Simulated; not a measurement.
## Sb (R-3m, 2 atoms in the cell): optical mode 1 Eg against strain, fitted and tested on a withheld row

System: Sb (R-3m, 2 atoms in the cell), 2 Sb in the cell. From the study “Sb (R-3m, 2 atoms in the cell) under uniaxial strain along c”.

Method: DFT LDA, scalar-relativistic, plane waves, PAW; PAW set soft_1. Settings shared by all rows: cutoff 420 eV, 12×12×12 k-mesh. These are harmonic frequencies at zero temperature: anharmonic shifts, linewidths and thermal expansion are left out. Spin-orbit coupling is left out, which can matter for the heavy elements here. The PAW files were made for PBE; the program adapts parts of them to the functional of the run, but their partial waves stay those of PBE, an approximation that was not tested in this session. Only the zone centre was solved, so an instability at another wavevector cannot show here.

Optical modes are counted from below at rest and tracked from member to member by their patterns, and modes that stay within 0.3 cm⁻¹ of each other stand once; labels, where given, are those at rest; the edges not held and the atoms are relaxed in each cell; all runs use 12×12×12 k points and Methfessel-Paxton smearing of 0.2 eV.

Computed values, one withheld:

```tsv
strain (%)	optical mode 1 Eg (cm⁻¹)
-4	68.66
-3	74.46
-2	79.98
-1	85.59
0	?
1	96.54
2	102.08
3	107.57
4	112.25
```

Q: What optical mode 1 Eg should the row at strain = 0 % hold? Fit a suitable law to the other rows.

**Law.** A mode that keeps its pattern shifts smoothly with strain, linearly at first; a cubic holds the slope and its change. In symbols, ω = c0 + c1 x + c2 x² + c3 x³, x in %, with optical mode 1 Eg in cm⁻¹.

**Fit.** Least squares on 8 rows gives c0 = 91.1899, c1 = 5.5538, c2 = -0.039826 and c3 = -0.0061953.

```tsv
strain (%)	computed	fit	computed − fit
-4	68.66	68.734	-0.074
-3	74.46	74.337	0.123
-2	79.98	79.973	0.007
-1	85.59	85.602	-0.012
1	96.54	96.698	-0.158
2	102.08	102.089	-0.009
3	107.57	107.326	0.244
4	112.25	112.371	-0.121
```

At zero strain the mode shifts by 5.55 cm⁻¹, or 6.09 %, for each percent of strain.

**Prediction.** At strain = 0 % the law predicts 91.190 cm⁻¹. The computed value is 91.14 cm⁻¹, 0.050 below the prediction (0.1 % of it). The row lies between fitted rows, so this is an interpolation. The miss is smaller than the rms residual of the fit, 0.123.

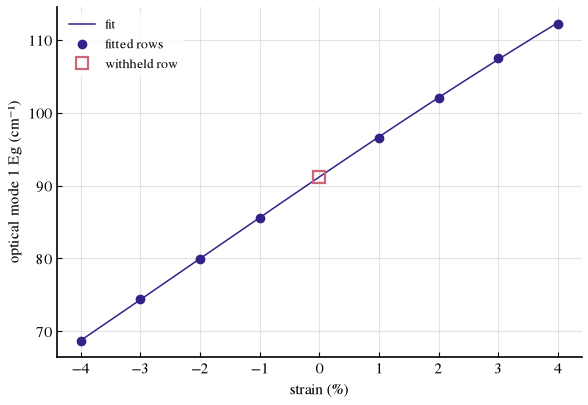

The rows, the fitted law and the withheld row.

Wall times in the study that this comes from, which may hold more runs than are used here (LDA, Sb, 2 atoms, k-mesh 12×12×12, cutoff 420 eV), all on 4 threads of Intel Xeon at 2.50GHz (Skylake/Cascade Lake), shared host:

| run | runs | wall time |
| --- | --- | --- |
| cell relaxation | 10 | 25 to 93 s each |
| DFPT phonons | 9 | 69 to 91 s each |

[Logs are printed without paths, hosts, clocks, repeated set-up lines and the standing remarks that a program may print on its own settings, such as how far it seeks lower states.]

[Hosts, paths, dates, database ids (printed as entryN), source tags and the programs' standing remarks are cut or masked in the printed files.]
